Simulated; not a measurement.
# InH2+ (singlet): correlated methods under varied settings at angle H2–In1–H3 = 71.0°

What do other methods and options give for InH2+ (singlet) at this geometry, and how long do they take?

Method: the settings change from run to run; program: unnamed code, Gaussian basis.

18 further runs of the same task are left out: 6 for a known fault of the program, 9 that didn't finish, 3 set aside as unsound or not needed.

**1. The system**

The geometry derives from a PBE0/def2-TZVP stationary point (not a proven minimum). One angle is set to the value named; bond lengths are kept. No spin-orbit coupling is included. Elements past krypton take def2 core potentials.

3 atoms, charge 1, spin multiplicity 1.

Atoms are counted from 1 here; the program's logs count them from 0.

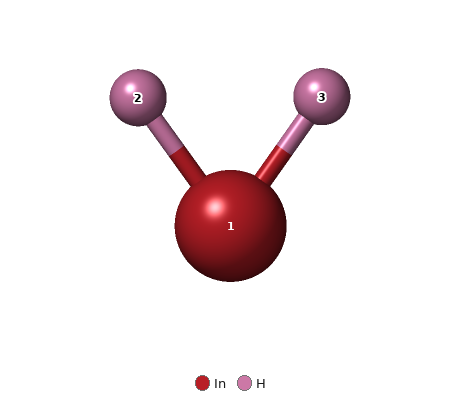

The structure; indium red, hydrogen pink; atoms are numbered from 1 in the order of the file.

**2. CISD/def2-mTZVP**

in.yaml

```yaml
crystal:
  periodic: [false, false, false]
  atoms:
    - {symbol: In, position_ang: [-0.023394, 0.000000, 0.000000]}
    - {symbol: H, position_ang: [1.332434, 0.000000, -0.967103]}
    - {symbol: H, position_ang: [1.332434, 0.000000, 0.967103]}
basis:
  gaussian: {orbitals: def2-mTZVP, fitting: {mean_field: def2-universal-jkfit}}
total_charge: 1
correlation: {active_space: {ras: {orbitals: [7, 0, 31], electrons: 14, max_holes: 2, max_particles: 2}, fixed_orbitals: true}}
accuracy: high
```

Started as:

```sh
$ dft run in.yaml --threads 1 --pin off --events-out ev --progress --plain --max-ram 2393MiB
```

The log of the run:

```text
Functional definition: HF
  name "HF"
  cite "Fock, Z. Phys. 61, 126 (1930) doi:10.1007/BF01340294"
  parent pbe
  exchange = exact_x
  correlation = 0
254 factors; integrals over basis functions are off by at most 6.2e-1 eV
mean field evaluation 1: about -5167.9534 eV, gradient 1.3e1 eV
mean field evaluation 2: about -5168.7771 eV, gradient 2.8e0 eV
mean field evaluation 4: about -5168.8211 eV, gradient 3.7e-1 eV
mean field evaluation 8: about -5168.8225 eV, gradient 1.0e-8 eV
mean field -5168.82250492 eV, -189.9507235022 hartree, gradient 1.0e-8 eV, S^2 0.000000; 0 other end points of the search recorded, 0 dependent functions left out
reference -5168.82250492 eV, -189.9507235022 hartree; 11, 11 occupied and 31, 31 virtual orbitals, 254 factors
state -5172.11386222 eV, -190.0716786518 hartree
Total energy: -5172.11386222 eV, -190.0716786518 hartree
```

Wall time 0.57 s (1 thread of AMD EPYC 9R45, shared host).

From the report: 17,330 determinants.

**3. BCCD(T)/def2-SVP**

in.yaml

```yaml
crystal:
  periodic: [false, false, false]
  atoms:
    - {symbol: In, position_ang: [-0.023394, 0.000000, 0.000000]}
    - {symbol: H, position_ang: [1.332434, 0.000000, -0.967103]}
    - {symbol: H, position_ang: [1.332434, 0.000000, 0.967103]}
basis:
  gaussian: {orbitals: def2-SVP}
total_charge: 1
magnetization: {spin_polarized: false}
hamiltonian: {xc: {name: PBE}}
correlation: {method: bccd_t, electrons: outside_noble_gas}
```

Same command.

The log of the run:

```text
Functional definition: PBE
  name "PBE"
  cite "Perdew, Burke & Ernzerhof, Phys. Rev. Lett. 77, 3865 (1996) doi:10.1103/PhysRevLett.77.3865"
  parent pbe
  parameter kappa = 0.804
  parameter beta = 0.06672455060314922
  exchange = pbe_x(kappa = kappa, mu = beta*pi^2/3)
  correlation = pbe_c(beta = beta)
441 factors; integrals over basis functions are off by at most 7.2e-4 eV
mean field evaluation 1: about -5190.1728 eV, gradient 2.7e1 eV
mean field evaluation 2: about -5190.1686 eV, gradient 2.7e1 eV
mean field evaluation 4: about -5194.0724 eV, gradient 5.2e0 eV
mean field evaluation 8: about -5189.7574 eV, gradient 1.8e1 eV
mean field evaluation 16: about -5194.2017 eV, gradient 1.1e-6 eV
mean field evaluation 32: about -5194.2191 eV, gradient 2.1e-1 eV
mean field -5194.20172968 eV, -190.8833928094 hartree, gradient 1.7e-6 eV, S^2 0.000000; 4 other end points of the search recorded, 0 dependent functions left out; unrestricted orbitals would lower it
unrestricted determinant -5169.44833198 eV, -189.9737222223 hartree, S^2 0.8735
9 core orbitals not correlated: weight in the atoms' cores, before any rotation towards them, 0.996 or more for the frozen orbitals, at most 0.002 for the correlated occupied ones
reference -5168.23879846 eV, -189.9292726853 hartree; 2, 2 occupied and 25, 25 virtual orbitals, 441 factors
second order -1.63745922 eV of doubles, -0.25546746 eV of singles
cycle   1  -2.22880625 eV  change   -3.5e-1 eV  update   6.6e-2
cycle   2  -2.41930188 eV  change   -1.9e-1 eV  update   3.5e-2
cycle   3  -2.46454936 eV  change   -4.5e-2 eV  update   1.7e-2
cycle   4  -2.47343126 eV  change   -8.9e-3 eV  update   9.2e-3
cycle   5  -2.48052955 eV  change   -7.1e-3 eV  update   3.8e-3
cycle   6  -2.48034077 eV  change    1.9e-4 eV  update   8.8e-4
cycle   7  -2.48138917 eV  change   -1.0e-3 eV  update   2.4e-4
cycle   8  -2.48135915 eV  change    3.0e-5 eV  update   6.3e-5
cycle   9  -2.48133589 eV  change    2.3e-5 eV  update   1.7e-5
cycle  10  -2.48134678 eV  change   -1.1e-5 eV  update   4.4e-6
cycle  11  -2.48134706 eV  change   -2.8e-7 eV  update   1.5e-6
perturbative correction -0.03911956 eV, -0.0014376174 hartree
Total energy: -5170.75926508 eV, -190.0218981251 hartree
```

It took 0.75 s on 1 thread of AMD EPYC 9R45, shared host.

From the report: correlation -2.5205 eV; largest double amplitude 0.18.

**4. CCSD(T) on RHF/def2-SVPD**

in.yaml, as its differences from that of step 3:

```diff
@@ -7,6 +7,6 @@
 basis:
-  gaussian: {orbitals: def2-SVP}
+  gaussian: {orbitals: def2-SVPD}
 total_charge: 1
 magnetization: {spin_polarized: false}
-hamiltonian: {xc: {name: PBE}}
-correlation: {method: bccd_t, electrons: outside_noble_gas}
+correlation: {method: ccsd_t, electrons: outside_noble_gas}
+scf: {lower_state_search: off}
```

Launched as before.

The log of the run:

```text
Functional definition: HF
  name "HF"
  cite "Fock, Z. Phys. 61, 126 (1930) doi:10.1007/BF01340294"
  parent pbe
  exchange = exact_x
  correlation = 0
these checks for a lower state are left out or cut short: stability, starts, cluster_reference, orbital_swaps, neighbouring_geometries, increment
584 factors; integrals over basis functions are off by at most 4.6e-4 eV
mean field evaluation 1: about -5167.8954 eV, gradient 1.3e1 eV
mean field evaluation 2: about -5167.8996 eV, gradient 1.3e1 eV
mean field evaluation 4: about -5168.7733 eV, gradient 9.0e-1 eV
mean field evaluation 8: about -5168.7801 eV, gradient 1.2e-3 eV
mean field -5168.78010828 eV, -189.9491654541 hartree, gradient 1.8e-6 eV, S^2 0.000000; 0 other end points of the search recorded, 0 dependent functions left out
9 core orbitals not correlated: weight in the atoms' cores, before any rotation towards them, 0.997 or more for the frozen orbitals, at most 0.002 for the correlated occupied ones
reference -5168.78010828 eV, -189.9491654541 hartree; 2, 2 occupied and 37, 37 virtual orbitals, 584 factors
second order -1.53974534 eV of doubles, -0.00000000 eV of singles
cycle   1  -1.90963371 eV  change   -3.7e-1 eV  update   6.8e-2
cycle   2  -2.15868516 eV  change   -2.5e-1 eV  update   3.9e-2
cycle   3  -2.19116762 eV  change   -3.2e-2 eV  update   1.7e-2
cycle   4  -2.19898659 eV  change   -7.8e-3 eV  update   7.1e-3
cycle   5  -2.20167741 eV  change   -2.7e-3 eV  update   3.4e-3
cycle   6  -2.20260581 eV  change   -9.3e-4 eV  update   1.0e-3
cycle   7  -2.20327930 eV  change   -6.7e-4 eV  update   2.3e-4
cycle   8  -2.20330876 eV  change   -2.9e-5 eV  update   5.7e-5
cycle   9  -2.20327401 eV  change    3.5e-5 eV  update   1.8e-5
cycle  10  -2.20328788 eV  change   -1.4e-5 eV  update   4.9e-6
cycle  11  -2.20328792 eV  change   -3.8e-8 eV  update   1.5e-6
perturbative correction -0.03590407 eV, -0.0013194502 hartree
Total energy: -5171.01930027 eV, -190.0314542420 hartree
Checks for a lower state left out: stability, starts, cluster_reference, orbital_swaps, neighbouring_geometries, increment
```

Run time: 0.3 s. Hardware: 1 thread of AMD EPYC 9R45, shared host.

From the report: correlation -2.2392 eV; T1 0.029; largest double amplitude 0.17.

**5. CCSD on RHF/def2-TZVPP**

in.yaml, as its differences from that of step 4:

```diff
@@ -7,6 +7,7 @@
 basis:
-  gaussian: {orbitals: def2-SVPD}
+  gaussian: {orbitals: def2-TZVPP}
 total_charge: 1
 magnetization: {spin_polarized: false}
-correlation: {method: ccsd_t, electrons: outside_noble_gas}
-scf: {lower_state_search: off}
+correlation: {method: ccsd, electrons: outside_noble_gas}
+scf: {omitted_lower_state_checks: [cluster_reference]}
+output: {forces: true}
```

Launched as before.

The log of the run:

```text
Functional definition: HF
  name "HF"
  cite "Fock, Z. Phys. 61, 126 (1930) doi:10.1007/BF01340294"
  parent pbe
  exchange = exact_x
  correlation = 0
these checks for a lower state are left out or cut short: cluster_reference
639 factors; integrals over basis functions are off by at most 3.4e-4 eV
mean field evaluation 1: about -5167.6909 eV, gradient 2.6e1 eV
mean field evaluation 2: about -5167.6920 eV, gradient 2.6e1 eV
mean field evaluation 4: about -5169.0888 eV, gradient 1.4e0 eV
mean field evaluation 8: about -5169.1049 eV, gradient 1.7e-4 eV
mean field -5169.10490624 eV, -189.9611015592 hartree, gradient 7.3e-6 eV, S^2 0.000000; 0 other end points of the search recorded, 0 dependent functions left out; unrestricted orbitals would lower it
9 core orbitals not correlated: weight in the atoms' cores, before any rotation towards them, 0.997 or more for the frozen orbitals, at most 0.002 for the correlated occupied ones
reference -5169.10490624 eV, -189.9611015592 hartree; 2, 2 occupied and 67, 67 virtual orbitals, 639 factors
second order -1.73792256 eV of doubles, -0.00000000 eV of singles
cycle   1  -2.06564329 eV  change   -3.3e-1 eV  update   6.3e-2
cycle   2  -2.28968440 eV  change   -2.2e-1 eV  update   3.5e-2
cycle   3  -2.31263212 eV  change   -2.3e-2 eV  update   1.4e-2
cycle   4  -2.31929471 eV  change   -6.7e-3 eV  update   6.7e-3
cycle   5  -2.32135322 eV  change   -2.1e-3 eV  update   2.8e-3
cycle   6  -2.32149737 eV  change   -1.4e-4 eV  update   9.0e-4
cycle   7  -2.32207533 eV  change   -5.8e-4 eV  update   2.3e-4
cycle   8  -2.32214046 eV  change   -6.5e-5 eV  update   5.1e-5
cycle   9  -2.32211696 eV  change    2.4e-5 eV  update   1.5e-5
cycle  10  -2.32212542 eV  change   -8.5e-6 eV  update   4.0e-6
cycle  11  -2.32212456 eV  change    8.6e-7 eV  update   1.3e-6
the calculation of the forces begins
Total energy: -5171.42703080 eV, -190.0464380628 hartree
Atom 0 at    -0.023394     0.000000     0.000000 Å, force    -0.185911     0.000000    -0.000000 eV/Å
Atom 1 at     1.332434     0.000000    -0.967103 Å, force     0.092955    -0.000000    -3.199053 eV/Å
Atom 2 at     1.332434     0.000000     0.967103 Å, force     0.092955    -0.000000     3.199053 eV/Å
Dipole moment:    -0.554166     0.000000     0.000000 e Å
Checks for a lower state left out: cluster_reference
```

Run time: 1.3 s. Hardware: 1 thread of AMD EPYC 9R45, shared host.

From the report: correlation -2.3221 eV; T1 0.024; largest double amplitude 0.14.

**6. CCSDT(Q)/B on RHF/def2-SVP**

in.yaml

```yaml
crystal:
  periodic: [false, false, false]
  atoms:
    - {symbol: In, position_ang: [-0.023394, 0.000000, 0.000000]}
    - {symbol: H, position_ang: [1.332434, 0.000000, -0.967103]}
    - {symbol: H, position_ang: [1.332434, 0.000000, 0.967103]}
basis:
  gaussian: {orbitals: def2-SVP, fitting: {mean_field: def2-universal-jkfit}}
total_charge: 1
magnetization: {spin_polarized: false}
correlation: {method: ccsdt_q_b, electrons: outside_noble_gas}
accuracy: high
```

Launched as before.

The log of the run:

```text
Functional definition: HF
  name "HF"
  cite "Fock, Z. Phys. 61, 126 (1930) doi:10.1007/BF01340294"
  parent pbe
  exchange = exact_x
  correlation = 0
254 factors; integrals over basis functions are off by at most 3.6e-1 eV
mean field evaluation 1: about -5167.9094 eV, gradient 1.3e1 eV
mean field evaluation 2: about -5168.7293 eV, gradient 3.0e0 eV
mean field evaluation 4: about -5168.7715 eV, gradient 2.5e-1 eV
mean field evaluation 8: about -5168.7292 eV, gradient 3.0e0 eV
mean field -5168.77231591 eV, -189.9488790901 hartree, gradient 2.0e-8 eV, S^2 0.000000; 0 other end points of the search recorded, 0 dependent functions left out; unrestricted orbitals would lower it
mean field evaluation 16: about -5169.4474 eV, gradient 1.0e-1 eV
9 core orbitals not correlated: weight in the atoms' cores, before any rotation towards them, 0.997 or more for the frozen orbitals, at most 0.002 for the correlated occupied ones
reference -5168.77231591 eV, -189.9488790901 hartree; 2, 2 occupied and 25, 25 virtual orbitals, 254 factors
second order -1.47982853 eV of doubles, -0.00000000 eV of singles
cycle   1  -1.84237255 eV  change   -3.6e-1 eV  update   7.0e-2
cycle   2  -2.13049859 eV  change   -2.9e-1 eV  update   4.2e-2
cycle   3  -2.15946342 eV  change   -2.9e-2 eV  update   1.9e-2
cycle   4  -2.17578270 eV  change   -1.6e-2 eV  update   1.1e-2
cycle   5  -2.18514405 eV  change   -9.4e-3 eV  update   5.3e-3
cycle   6  -2.18556330 eV  change   -4.2e-4 eV  update   1.3e-3
cycle   7  -2.18670459 eV  change   -1.1e-3 eV  update   4.0e-4
cycle   8  -2.18690361 eV  change   -2.0e-4 eV  update   1.4e-4
cycle   9  -2.18675329 eV  change    1.5e-4 eV  update   4.1e-5
cycle  10  -2.18679166 eV  change   -3.8e-5 eV  update   1.4e-5
cycle  11  -2.18678387 eV  change    7.8e-6 eV  update   4.5e-6
cycle  12  -2.18678371 eV  change    1.6e-7 eV  update   1.3e-6
cycle  13  -2.18678254 eV  change    1.2e-6 eV  update   3.4e-7
cycle  14  -2.18678241 eV  change    1.4e-7 eV  update   9.2e-8
cycle  15  -2.18678250 eV  change   -9.6e-8 eV  update   4.3e-8
cycle  16  -2.18678251 eV  change   -7.7e-9 eV  update   2.7e-8
cycle  17  -2.18678249 eV  change    1.7e-8 eV  update   3.3e-8
cycle  18  -2.18678245 eV  change    3.9e-8 eV  update   1.5e-8
cycle  19  -2.18678245 eV  change    8.3e-9 eV  update   5.0e-9
cycle  20  -2.18678245 eV  change  -2.5e-10 eV  update   1.0e-9
cycle  21  -2.18678245 eV  change  -7.4e-10 eV  update  4.6e-10
cycle  22  -2.18678245 eV  change  -1.1e-11 eV  update  1.9e-10
perturbative correction 0.00025607 eV, 0.0000094103 hartree
Total energy: -5170.95884230 eV, -190.0292324526 hartree
```

It took 0.3 s on 1 thread of AMD EPYC 9R45, shared host.

From the report: correlation -2.1865 eV; T1 0.030; largest double amplitude 0.19.

(Continued in part 2 of 2.)
